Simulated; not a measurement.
**MgF2 (P4_2/mnm): Te_F, q = +1**

How does the lattice of MgF2 (P4_2/mnm) respond to Te_F at charge +1, and which states lie at the filling edge? The model is a cell of 72 host atoms with 1 F taken out and 1 Te put in.

Method: plane-wave PAW DFT, PBEsol; relaxation and single points of a defect supercell at fixed charge in a uniform background.

## (1) Set-up

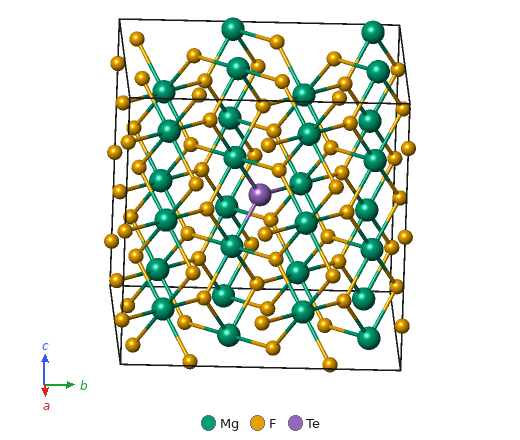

The cell as given, slightly off an axis (magnesium teal, fluorine orange, tellurium purple). Bonds to atoms that aren't drawn are left out. Some periodic images of atoms are drawn too.

The cell holds 72 atoms: 24 Mg, 47 F and 1 Te. Its edges and angles: a = 9.279 Å, b = 9.279 Å, c = 9.191 Å, α = 90.0°, β = 90.0°, γ = 90.0°. It derives from MgF2 (space group P4_2/mnm). Nearest the centre at fractional (0.402, 0.598, 0.500): Te28 at 0.00 Å, Mg25 at 1.99 Å, Mg62 at 2.00 Å, Mg68 at 2.00 Å, F48 at 2.58 Å, F29 at 2.82 Å, F15 at 2.82 Å, F35 at 2.82 Å. The cell carries charge +1.

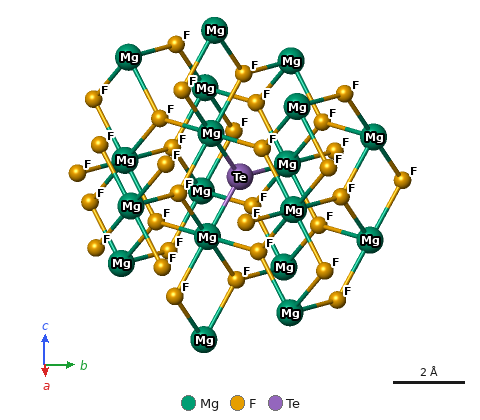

The atoms within 5 Å of the centre.

As a file:

```xyz
72
Lattice="9.2787 0.0000 0.0000 0.0000 9.2787 0.0000 0.0000 0.0000 9.1909" Properties=species:S:1:pos:R:3 pbc="T T T"
Mg    2.3197    2.3197    1.5318
Mg    0.0000    0.0000    0.0000
F     3.2315    3.2315    0.0000
F     3.7276    0.9118    1.5318
F     1.4079    1.4079    0.0000
F     0.9118    3.7276    1.5318
Mg    2.3197    2.3197    4.5955
Mg    0.0000    0.0000    3.0636
F     3.2315    3.2315    3.0636
F     3.7276    0.9118    4.5955
F     1.4079    1.4079    3.0636
F     0.9118    3.7276    4.5955
Mg    2.3197    2.3197    7.6591
Mg    0.0000    0.0000    6.1273
F     3.2315    3.2315    6.1273
F     3.7276    0.9118    7.6591
F     1.4079    1.4079    6.1273
F     0.9118    3.7276    7.6591
Mg    2.3197    6.9591    1.5318
Mg    0.0000    4.6394    0.0000
F     3.2315    7.8709    0.0000
F     3.7276    5.5512    1.5318
F     1.4079    6.0472    0.0000
F     0.9118    8.3669    1.5318
Mg    2.3197    6.9591    4.5955
Mg    0.0000    4.6394    3.0636
F     3.2315    7.8709    3.0636
Te    3.7276    5.5512    4.5955
F     1.4079    6.0472    3.0636
F     0.9118    8.3669    4.5955
Mg    2.3197    6.9591    7.6591
Mg    0.0000    4.6394    6.1273
F     3.2315    7.8709    6.1273
F     3.7276    5.5512    7.6591
F     1.4079    6.0472    6.1273
F     0.9118    8.3669    7.6591
Mg    6.9591    2.3197    1.5318
Mg    4.6394    0.0000    0.0000
F     7.8709    3.2315    0.0000
F     8.3669    0.9118    1.5318
F     6.0472    1.4079    0.0000
F     5.5512    3.7276    1.5318
Mg    6.9591    2.3197    4.5955
Mg    4.6394    0.0000    3.0636
F     7.8709    3.2315    3.0636
F     8.3669    0.9118    4.5955
F     6.0472    1.4079    3.0636
F     5.5512    3.7276    4.5955
Mg    6.9591    2.3197    7.6591
Mg    4.6394    0.0000    6.1273
F     7.8709    3.2315    6.1273
F     8.3669    0.9118    7.6591
F     6.0472    1.4079    6.1273
F     5.5512    3.7276    7.6591
Mg    6.9591    6.9591    1.5318
Mg    4.6394    4.6394    0.0000
F     7.8709    7.8709    0.0000
F     8.3669    5.5512    1.5318
F     6.0472    6.0472    0.0000
F     5.5512    8.3669    1.5318
Mg    6.9591    6.9591    4.5955
Mg    4.6394    4.6394    3.0636
F     7.8709    7.8709    3.0636
F     8.3669    5.5512    4.5955
F     6.0472    6.0472    3.0636
F     5.5512    8.3669    4.5955
Mg    6.9591    6.9591    7.6591
Mg    4.6394    4.6394    6.1273
F     7.8709    7.8709    6.1273
F     8.3669    5.5512    7.6591
F     6.0472    6.0472    6.1273
F     5.5512    8.3669    7.6591
```

The host's dielectric constants go in as inputs: (2.03, 2.03, 2.06) for the electrons alone, (5.73, 5.73, 4.84) with the ions, from a response run on this crystal (DFPT, PBEsol) at that run's own cell.

The cell's shortest repeat is 9.2 Å.

## (2) Geometry, PBEsol

Each atom starts 0.05 Å or so off its site in a random direction: a symmetric start keeps its symmetry, and would miss off-centre moves and Jahn–Teller distortions. Forces are taken at one point at (¼, ¼, ¼). The cell holds 1 electron fewer than the neutral one, with a uniform background that keeps it neutral on the whole.

qp1.relax/input.yaml reads:

```yaml
crystal:
  lattice:
    - [4.63936861, 0.0, 0.0]
    - [0.0, 4.63936861, 0.0]
    - [0.0, 0.0, 3.06364118]
  atoms:
    - { symbol: Mg, position: [0.5, 0.5, 0.5] }
    - { symbol: Mg, position: [0.0, 0.0, 0.0] }
    - { symbol: F, position: [0.69653738, 0.69653738, 0.0] }
    - { symbol: F, position: [0.80346262, 0.19653738, 0.5] }
    - { symbol: F, position: [0.30346262, 0.30346262, 0.0] }
    - { symbol: F, position: [0.19653738, 0.80346262, 0.5] }
  supercell: [2, 2, 3]
  defects: [{ substitution: { at: 27, symbol: Te } }]
total_charge: 1
basis:
  ecutwfc: 420
  xc_grid: 2
hamiltonian:
  xc: pbesol
  pseudopotentials: { kind: paw, paw: { folder: soft_1 }, xc_functional: pbe }
kpoints:
  mp_grid: { grid: [1, 1, 1], shift: [0.25, 0.25, 0.25] }
scf:
  occupations: { method: fixed }
  max_iter: 60
output:
  forces: true
  charged_corrections: { epsilon: [2.03, 2.03, 2.06], static_epsilon: [5.73, 5.73, 4.84] }
relax:
  f_tol: 0.02
  max_steps: 80
  random_displacement: { amplitude: 0.05, seed: 8519 }
checkpoint:
  write: "../qp1.relax.run"
  compress: false
  write_wavefunctions: true
  write_every: 100000
```

Launch:

```
> dft run input.yaml --threads 4 --pin off --max-ram 15073MiB --backend cpu --events-out ev --progress --plain --runs-dir out
```

Numbers of over 12 decimals in the logs are rounded to 6 here.

The log of the run:

```text
[... repeated set-up lines and file paths are left out, and long positions are rounded to six places ...]
Engine: dft, aarch64-unknown-linux-gnu
Pseudopotentials: kind: paw
Pseudopotential: Mg, paw, valence charge 10, recommended cutoff 420 eV (normal), soft_1/Mg.paw
Pseudopotential: F, paw, valence charge 7, recommended cutoff 420 eV (normal), soft_1/F.paw
Pseudopotential: Te, paw, valence charge 16, recommended cutoff 420 eV (normal), soft_1/Te.paw
Functional definition: PBEsol
  exchange = pbesol_x
  correlation = pbesol_c
Crystal: 72 atoms, lattice volume = 791.292 Å³
Basis set: ecut = 420 eV, 15483 PW (Γ), exchange–correlation on 128×128×128 points (8 copies of the dense FFT grid, shifted against one another)
Bands: 364, of which v1, the nominal top of the filled ones, is band 292 counted from 1 (291 counted from 0)
Symmetry: 1 space group operations
k-points: 1
Non-local potential: Mg, projectors of the file, l = 0: 3, l = 1: 2, l = 2: 1
Non-local potential: F, projectors of the file, l = 0: 2, l = 1: 2, l = 2: 1
Non-local potential: Te, projectors of the file, l = 0: 2, l = 1: 2, l = 2: 2, l = 3: 1
PAW form: soft (Blöchl's): semilocal exchange-correlation on the pseudo side does not see the compensation charge
PAW frozen core: Mg, regenerated for the run's functional, and the local potential with it (the file was generated under x = pbe(κ = 0.804, μ = 0.219515), c = pbe(β = 0.066725))
PAW frozen core: F, regenerated for the run's functional, and the local potential with it (the file was generated under x = pbe(κ = 0.804, μ = 0.219515), c = pbe(β = 0.066725))
PAW frozen core: Te, regenerated for the run's functional, and the local potential with it (the file was generated under x = pbe(κ = 0.804, μ = 0.219515), c = pbe(β = 0.066725))
PAW one-centre angular grid: Mg, 110 points (default); XC on 64 Gauss nodes
PAW one-centre angular grid: F, 110 points (default); XC on 64 Gauss nodes
PAW one-centre angular grid: Te, 590 points (default); XC on 64 Gauss nodes
Initial density: superposition of atomic densities (chi_scale 0.1, normalization cell, long waves 16 % of neutral atoms scaled as one to the charged cell's electrons (reshape's long-wave potential 1.16 eV rms, cloud 1.98 Å wide))
Initial wavefunctions: pseudopotential atomic-orbital guess
Functional: x = pbesol(κ = 0.804, μ = 0.123457), c = pbesol(β = 0.046)
SCF iter   1: F=—  HF=-90566.971945 eV  |F-HF|=—  |Δ(HF+E_count)|=         —  Δρ=1.32e-1  dr2=1.50e2  ethr=3.10e-3  ⟨swp⟩=8.0  Hψ=1294  notcnv=0  defer=69
preconditioner: auto → Resta (q_TF=auto, 2.594 Å⁻¹)  ε∞=3.1  [insulator: Δε(μ)=0.206 eV  Ē_g=17.758 eV  n_scr=250 (ndim 8)  ℏωp=25.8 eV  f_vac=0.005  ε∞_Penn≈3.1]
SCF iter   2: F=—  HF=-90526.474941 eV  |F-HF|=—  |Δ(HF+E_count)|=    4.05e1  Δρ=5.92e-2  dr2=2.38e1  ethr=3.10e-3  ⟨swp⟩=4.0  Hψ=695  notcnv=0  defer=70
SCF iter   3: F=—  HF=-90521.333112 eV  |F-HF|=—  |Δ(HF+E_count)|=    5.14e0  Δρ=2.60e-2  dr2=5.89e0  ethr=3.10e-3  ⟨swp⟩=2.0  Hψ=554  notcnv=0  defer=68
SCF iter   4: F=—  HF=-90519.953922 eV  |F-HF|=—  |Δ(HF+E_count)|=    1.38e0  Δρ=1.86e-2  dr2=2.72e0  ethr=1.01e-3  ⟨swp⟩=3.0  Hψ=506  notcnv=0  defer=70
SCF iter   5: F=—  HF=-90520.222211 eV  |F-HF|=—  |Δ(HF+E_count)|=   2.68e-1  Δρ=1.60e-2  dr2=1.99e0  ethr=4.66e-4  ⟨swp⟩=3.0  Hψ=584  notcnv=0  defer=70
SCF iter   6: F=—  HF=-90519.952801 eV  |F-HF|=—  |Δ(HF+E_count)|=   2.69e-1  Δρ=8.34e-3  dr2=5.90e-1  ethr=3.40e-4  ⟨swp⟩=3.0  Hψ=484  notcnv=0  defer=70
SCF iter   7: F=—  HF=-90519.864577 eV  |F-HF|=—  |Δ(HF+E_count)|=   8.82e-2  Δρ=6.65e-3  dr2=3.82e-1  ethr=1.01e-4  ⟨swp⟩=3.0  Hψ=445  notcnv=0  defer=70
SCF iter   8: F=—  HF=-90519.823115 eV  |F-HF|=—  |Δ(HF+E_count)|=   4.15e-2  Δρ=4.86e-3  dr2=1.96e-1  ethr=6.55e-5  ⟨swp⟩=3.0  Hψ=537  notcnv=0  defer=70
SCF iter   9: F=—  HF=-90519.802889 eV  |F-HF|=—  |Δ(HF+E_count)|=   2.02e-2  Δρ=5.78e-3  dr2=2.93e-1  ethr=3.36e-5  ⟨swp⟩=3.0  Hψ=444  notcnv=0  defer=70
SCF iter  10: F=—  HF=-90519.889007 eV  |F-HF|=—  |Δ(HF+E_count)|=   8.61e-2  Δρ=1.50e-2  dr2=1.97e0  ethr=3.36e-5  ⟨swp⟩=3.0  Hψ=445  notcnv=0  defer=70  recentre
SCF iter  11: F=—  HF=-90519.813344 eV  |F-HF|=—  |Δ(HF+E_count)|=   7.57e-2  Δρ=5.45e-3  dr2=2.67e-1  ethr=3.36e-5  ⟨swp⟩=3.0  Hψ=444  notcnv=0  defer=70
SCF iter  12: F=—  HF=-90519.802529 eV  |F-HF|=—  |Δ(HF+E_count)|=   1.08e-2  Δρ=5.08e-3  dr2=2.32e-1  ethr=3.36e-5  ⟨swp⟩=2.0  Hψ=298  notcnv=0  defer=70
SCF iter  13: F=—  HF=-90519.865441 eV  |F-HF|=—  |Δ(HF+E_count)|=   6.29e-2  Δρ=1.85e-2  dr2=2.89e0  ethr=3.36e-5  ⟨swp⟩=3.0  Hψ=444  notcnv=0  defer=70  recentre
SCF iter  14: F=—  HF=-90519.819368 eV  |F-HF|=—  |Δ(HF+E_count)|=   4.61e-2  Δρ=1.47e-2  dr2=1.88e0  ethr=3.36e-5  ⟨swp⟩=2.0  Hψ=298  notcnv=0  defer=70
SCF iter  15: F=—  HF=-90519.803504 eV  |F-HF|=—  |Δ(HF+E_count)|=   1.59e-2  Δρ=3.60e-3  dr2=1.16e-1  ethr=3.36e-5  ⟨swp⟩=2.0  Hψ=392  notcnv=0  defer=70
SCF iter  16: F=—  HF=-90519.803011 eV  |F-HF|=—  |Δ(HF+E_count)|=   4.93e-4  Δρ=2.40e-3  dr2=4.98e-2  ethr=1.98e-5  ⟨swp⟩=1.0  Hψ=297  notcnv=0  defer=70
SCF iter  17: F=—  HF=-90519.801118 eV  |F-HF|=—  |Δ(HF+E_count)|=   1.89e-3  Δρ=2.06e-3  dr2=3.64e-2  ethr=8.53e-6  ⟨swp⟩=1.0  Hψ=297  notcnv=0  defer=70
SCF iter  18: F=—  HF=-90519.800844 eV  |F-HF|=—  |Δ(HF+E_count)|=   2.74e-4  Δρ=2.06e-3  dr2=3.64e-2  ethr=6.24e-6  ⟨swp⟩=1.0  Hψ=297  notcnv=0  defer=70
SCF iter  19: F=—  HF=-90519.800528 eV  |F-HF|=—  |Δ(HF+E_count)|=   3.15e-4  Δρ=1.80e-3  dr2=2.75e-2  ethr=6.23e-6  ⟨swp⟩=1.0  Hψ=297  notcnv=0  defer=70
SCF iter  20: F=—  HF=-90519.799596 eV  |F-HF|=—  |Δ(HF+E_count)|=   9.32e-4  Δρ=1.07e-3  dr2=9.73e-3  ethr=4.71e-6  ⟨swp⟩=1.0  Hψ=297  notcnv=0  defer=70
SCF iter  21: F=—  HF=-90519.801265 eV  |F-HF|=—  |Δ(HF+E_count)|=   1.67e-3  Δρ=3.90e-4  dr2=1.35e-3  ethr=1.67e-6  ⟨swp⟩=1.0  Hψ=364  notcnv=0  defer=70
SCF iter  22: F=—  HF=-90519.801338 eV  |F-HF|=—  |Δ(HF+E_count)|=   7.33e-5  Δρ=9.71e-4  dr2=8.20e-3  ethr=2.31e-7  ⟨swp⟩=1.0  Hψ=297  notcnv=0  defer=70  recentre
SCF iter  23: F=—  HF=-90519.801269 eV  |F-HF|=—  |Δ(HF+E_count)|=   6.89e-5  Δρ=5.70e-4  dr2=2.88e-3  ethr=2.31e-7  ⟨swp⟩=2.0  Hψ=298  notcnv=0  defer=70
SCF iter  24: F=—  HF=-90519.801290 eV  |F-HF|=—  |Δ(HF+E_count)|=   2.06e-5  Δρ=1.01e-3  dr2=9.00e-3  ethr=2.31e-7  ⟨swp⟩=1.0  Hψ=297  notcnv=0  defer=70  recentre
SCF iter  25: F=—  HF=-90519.801262 eV  |F-HF|=—  |Δ(HF+E_count)|=   2.80e-5  Δρ=1.97e-4  dr2=3.37e-4  ethr=2.31e-7  ⟨swp⟩=1.0  Hψ=297  notcnv=0  defer=70
SCF iter  26: F=—  HF=-90519.801259 eV  |F-HF|=—  |Δ(HF+E_count)|=   2.09e-6  Δρ=8.61e-5  dr2=6.55e-5  ethr=5.77e-8  ⟨swp⟩=1.0  Hψ=297  notcnv=0  defer=70
[...]
relax step  12: F+E_penalty+E_count = -90530.57082671 eV  Δ(F+E_penalty+E_count) = -4.042e-2 eV  max|allowed force component| = 1.365e-1 eV/Å  Δτ_max = 0.0407 Å  (5 SCF iters, dr2 threshold 6.36e-5 eV, accepted)
relax step  13: F+E_penalty+E_count = -90530.57434611 eV  Δ(F+E_penalty+E_count) = -3.519e-3 eV  max|allowed force component| = 2.800e-1 eV/Å  Δτ_max = 0.2000 Å  (7 SCF iters, dr2 threshold 5.15e-6 eV, accepted)
relax step  14: F+E_penalty+E_count = -90530.60300628 eV  Δ(F+E_penalty+E_count) = -2.866e-2 eV  max|allowed force component| = 1.502e-1 eV/Å  Δτ_max = 0.1168 Å  (6 SCF iters, dr2 threshold 2.17e-5 eV, accepted)
relax step  15: F+E_penalty+E_count = -90530.62786204 eV  Δ(F+E_penalty+E_count) = -2.486e-2 eV  max|allowed force component| = 1.516e-1 eV/Å  Δτ_max = 0.2000 Å  (7 SCF iters, dr2 threshold 6.50e-6 eV, accepted)
relax step  16: F+E_penalty+E_count = -90530.64495765 eV  Δ(F+E_penalty+E_count) = -1.710e-2 eV  max|allowed force component| = 1.979e-1 eV/Å  Δτ_max = 0.0543 Å  (6 SCF iters, dr2 threshold 6.62e-6 eV, accepted)
relax step  17: F+E_penalty+E_count = -90530.74236189 eV  Δ(F+E_penalty+E_count) = -9.740e-2 eV  max|allowed force component| = 4.526e-1 eV/Å  Δτ_max = 0.2000 Å  (7 SCF iters, dr2 threshold 3.92e-5 eV, accepted)
relax step  18: F+E_penalty+E_count = -90530.92030730 eV  Δ(F+E_penalty+E_count) = -1.779e-1 eV  max|allowed force component| = 4.716e-1 eV/Å  Δτ_max = 0.1942 Å  (6 SCF iters, dr2 threshold 1.00e-4 eV, accepted)
relax step  19: F+E_penalty+E_count = -90531.09734266 eV  Δ(F+E_penalty+E_count) = -1.770e-1 eV  max|allowed force component| = 2.891e-1 eV/Å  Δτ_max = 0.1974 Å  (6 SCF iters, dr2 threshold 1.00e-4 eV, accepted)
relax step  20: F+E_penalty+E_count = -90531.23773216 eV  Δ(F+E_penalty+E_count) = -1.404e-1 eV  max|allowed force component| = 3.490e-1 eV/Å  Δτ_max = 0.1163 Å  (6 SCF iters, dr2 threshold 3.14e-5 eV, accepted)
relax step  21: F+E_penalty+E_count = -90531.35795005 eV  Δ(F+E_penalty+E_count) = -1.202e-1 eV  max|allowed force component| = 3.777e-1 eV/Å  Δτ_max = 0.1951 Å  (6 SCF iters, dr2 threshold 4.58e-5 eV, accepted)
relax step  22: F+E_penalty+E_count = -90531.41646144 eV  Δ(F+E_penalty+E_count) = -5.851e-2 eV  max|allowed force component| = 1.647e-1 eV/Å  Δτ_max = 0.2000 Å  (6 SCF iters, dr2 threshold 1.00e-4 eV, accepted)
relax step  23: F+E_penalty+E_count = -90531.37311993 eV  Δ(F+E_penalty+E_count) = +4.334e-2 eV  max|allowed force component| = 3.642e-1 eV/Å  Δτ_max = 0.2000 Å  (7 SCF iters, dr2 threshold 5.16e-6 eV, rejected (line search))
relax step  24: F+E_penalty+E_count = -90531.42721701 eV  Δ(F+E_penalty+E_count) = -1.076e-2 eV  max|allowed force component| = 6.020e-2 eV/Å  Δτ_max = 0.0354 Å  (8 SCF iters, accepted)
relax step  25: F+E_penalty+E_count = -90531.42849006 eV  Δ(F+E_penalty+E_count) = -1.273e-3 eV  max|allowed force component| = 1.121e-2 eV/Å  Δτ_max = 0.0122 Å  (6 SCF iters, dr2 threshold 4.84e-7 eV, accepted)
iter 1 solved again at ethr=3.78e-11 eV; its pass at ethr=3.10e-3 eV (dr2=2.21e-7 eV) is discarded
SCF iter   1: F=—  HF=-90531.428491 eV  |F-HF|=—  |Δ(HF+E_count)|=         —  Δρ=6.73e-6  dr2=2.21e-7  ethr=3.78e-11  ⟨swp⟩=2.0  Hψ=927  notcnv=0  defer=67
SCF iter   2: F=-90531.428490 eV  HF=-90531.428490 eV  |F-HF|=6.32e-9  |Δ(HF+E_count)|=   1.11e-6  Δρ=2.56e-6  dr2=3.65e-8  ethr=1.71e-11  ⟨swp⟩=3.0  Hψ=1371  notcnv=0
SCF 26 converged in 2 iterations: F = -90531.428490 eV  dr2 = 3.65e-8
relax step  26: F+E_penalty+E_count = -90531.42849016 eV  Δ(F+E_penalty+E_count) = -1.015e-7 eV  max|allowed force component| = 1.124e-2 eV/Å  Δτ_max = 0.0000 Å  (2 SCF iters, accepted)
NSCF: frozen V_eff on 1 k-points
the band table was solved once a step of the walk had ended and its energy, with any forces and stress, was formed, with the checks that follow a solve (1511 applications of the Hamiltonian). They found nothing against the state; [...]
SCF converged after 2 iterations
Free energy (F): -90531.428490 eV
Harris-Foulkes:  -90531.428490 eV  (|F-HF|=6.32e-9)
Internal energy: -90531.428490 eV  (E = F + TS)
E sigma→0 (E₀):  -90531.428490 eV
Fermi energy:    6.093787 eV
--- Per-component energies (eV) ---
  E_band       = -9910.148512
  E_kinetic    = 11226.442515
  E_local      = -66674.635284  (includes V_loc(G=0)·N_el)
  E_nonlocal   = 8868.232975
  E_hartree    = 23532.448636
  E_xc         = -4350.269462
  E_vxc        = -5564.262736  (∫ρ·V_xc dr)
  E_paw        = -20867.589460  (= ΣΔE_a)
  E_vpaw       = -4830.853117  (= ΣTr[D̂ρ^β])
  E_aug_tail   = 0.028064  (compensation charges beyond the density's cutoff)
  E_ewald      = -42269.868787
  E_core_change = 3.782312  (= ΣΔE_core)
  E_smearing   = -0.000000  (= −TS)
  E_closure    = -0.000000  (closes the sum)
  E_deformation_potential = 13.296008  (in the stress; not in F)
  Σ components = -90531.428490   (vs F -90531.428490, Δ=0.00e0)
--- Forces (eV/Å), atoms counted from 1 ---
  atom   1  Mg     0.00379258     0.00644101     0.00830225
  atom   2  Mg    -0.00376044    -0.00462539     0.00313892
  [... 12 atoms left out ...]
  atom  15  F     -0.00041809     0.00031258     0.00131336
  [... 9 atoms left out ...]
  atom  25  Mg    -0.00355125    -0.00570996     0.00548115
  [... 2 atoms left out ...]
  atom  28  Te    -0.00052060     0.00072858    -0.00379321
  atom  29  F      0.00068378     0.00272405     0.00161317
  [... 3 atoms left out ...]
  atom  33  F      0.00348105     0.00500488     0.00298073
  [... 1 atom left out ...]
  atom  35  F      0.00582928    -0.00107758    -0.00211882
  [... 12 atoms left out ...]
  atom  48  F     -0.00274089     0.00080549     0.00362801
  [... 13 atoms left out ...]
  atom  62  Mg    -0.00314131     0.00487215    -0.00006825
  [... 5 atoms left out ...]
  atom  68  Mg     0.00348872     0.01124195    -0.00395273
  [... 2 atoms left out ...]
  atom  71  F     -0.00262667    -0.00442824    -0.00107278
  [... 1 atom left out ...]
  max |Σ_I F_I| component: 1.55e-4 eV/Å
--- Charged-cell corrections in eV (Makov–Payne, q = +1.000 e, ε = [5.730, 5.730, 4.840]) ---
  F (periodic)     = -90531.428490  (uncorrected; the corrections below are reported, never added to it)
  E_corr1          = +0.406973  (monopole, q²α_M/2ε̄L, of the cell on which ε is isotropic)
  F Makov-Payne    = -90531.021517  (F + E_corr1; no measured alignment; for a localised charge, not one spread in a band: unchecked)
  no potential alignment in this run, which stands beside a crystal: run the host's input off dft write-host-input, and read the two finished runs by dft place-levels (neither reads a slab, a wire or a sheet, whose cell leaves a vacuum)
--- Band table (eV) ---
  k-point 0: bands = ["-68.4284", "-68.1387", "-68.0403", "-67.9476", [... 356 left out ...] "18.1338", "18.1912", "18.2590", "18.2825"]
--- Relaxed structure (26 steps of the walk, 25 accepted, 0 SCFs on fresh bases) ---
  F+E_penalty+E_count = -90531.42849016 eV   max|allowed force component| = 1.124e-2 eV/Å
  atoms:
    - { symbol: Mg, position: [0.252408, 0.243704, 0.165718] }
    - { symbol: Mg, position: [-0.001235, -0.007442, 0.001189] }
    [... 12 atoms left out ...]
    - { symbol: F, position: [0.348168, 0.332102, 0.671721] }
    [... 9 atoms left out ...]
    - { symbol: Mg, position: [0.264683, 0.936980, 0.504477] }
    [... 2 atoms left out ...]
    - { symbol: Te, position: [0.336937, 0.647800, 0.491272] }
    - { symbol: F, position: [0.174232, 0.624531, 0.334808] }
    [... 3 atoms left out ...]
    - { symbol: F, position: [0.349376, 0.880676, 0.690090] }
    [... 1 atom left out ...]
    - { symbol: F, position: [0.115095, 0.657827, 0.706215] }
    [... 12 atoms left out ...]
    - { symbol: F, position: [0.594200, 0.393623, 0.498687] }
    [... 13 atoms left out ...]
    - { symbol: Mg, position: [0.515006, 0.487376, 0.319128] }
    [... 5 atoms left out ...]
    - { symbol: Mg, position: [0.505357, 0.472348, 0.677488] }
    [... 2 atoms left out ...]
    - { symbol: F, position: [0.633079, 0.644836, 0.656344] }
    [... 1 atom left out ...]
```

Run time: 6.3 min. Hardware: 4 threads of Arm Neoverse V1, shared host; peak memory 1.7 GiB.

(Continued in part 2 of 2.)

[Logs are printed without paths, hosts, clocks, repeated set-up lines and the standing remarks that a program may print on its own settings, such as how far it seeks lower states.]

[Hosts, paths, dates, database ids (printed as entryN), source tags and the programs' standing remarks are cut or masked in the printed files.]

[A defect's name tells the site on which it was built; relaxed atoms can leave that site.]

[For some hosts the program warned that the k-mesh of the response run may be too coarse for force constants and the static dielectric constant; such warnings are not shown here.]
